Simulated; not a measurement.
# square CdCl₂ monolayer: simulated valence spectra at two photon energies

Square CdCl₂ monolayer, with a = 3.894 Å in the plane. Computed with PBEsol (a plane-wave cutoff of 420 eV and 8 × 8 × 1 k-points). Each shell's density of states is weighted with its atomic cross section and broadened (Gaussian of 0.45 eV, Lorentzian of 0.05 eV growing by 0.03 eV per eV of depth). Atoms further below the surface count less.

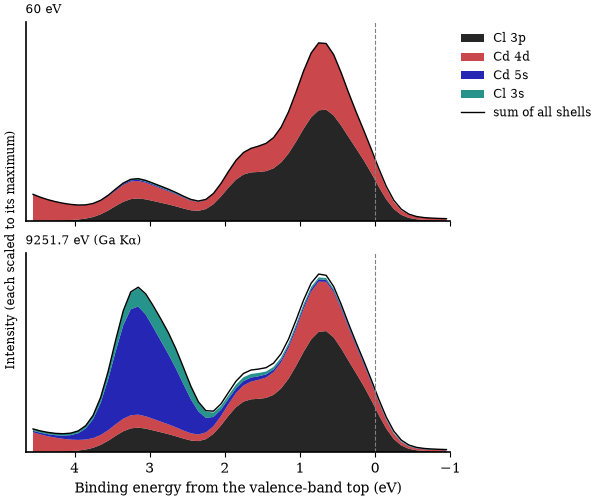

At 60 eV the plotted intensity is a mix of Cl 3p (59 %) and Cd 4d (40 %). At 9251.7 eV the plotted intensity is a mix of Cl 3p (45 %), Cd 5s (26 %) and Cd 4d (21 %). The share of Cd 5s grows the most on going to the higher photon energy. Between 60 and 9251.7 eV the cross section per electron falls by a factor of 340000 for Cd 4d and of 220000 for Cl 3p. Other strong lines lie outside the plot: Cd 4d at 6.3 eV and Cl 3s at 13.2 eV (with 9251.7 eV photons). Measured levels of such inner shells lie deeper. Spin–orbit coupling, left out here, splits the Cd 4d line. With the lifetime broadening chosen here, their tails reach into the plot and count in the shares.

Measured spectra hold satellites and a background too, and their peaks are shifted by self-energy effects.

Run time: 26 s on 2 threads of Arm Neoverse V1, shared host (SCF, states at listed k-points, fields at the nuclei and DOS, PBEsol, CdCl2, 3 atoms, k-mesh 8×8×1, cutoff 420 eV).
